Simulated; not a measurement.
# Band structure of Cs₃Pb₂Br₇

A slab with the composition Cs₃Pb₂Br₇, 12.1 Å thick; a = 5.870 Å in the plane. The plot shows bands taken from a PBE calculation with spin–orbit coupling by the program (a plane-wave cutoff of 300 eV and 6 × 6 × 1 k-points). Zero is the top of the valence band.

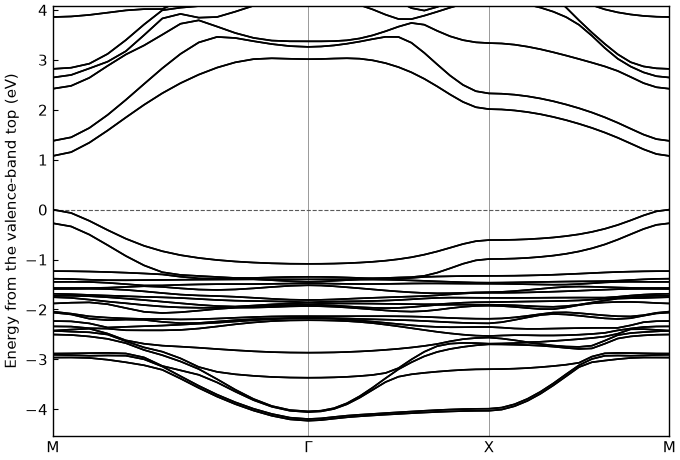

**Where on the path does the valence band peak?** At M.

**Where is the bottom of the conduction band?** At M.

**Is the gap on this path direct, and how large is it?** Direct, 1.08 eV.

Gaps from PBE tend to fall short of measured ones, often by a third or more.

Run time: 11 min on 4 threads of Arm Neoverse V2, shared host (SCF, fields at the nuclei and bands, PBE, spin-orbit, Cs3Pb2Br7, 12 atoms, k-mesh 6×6×1, cutoff 300 eV).
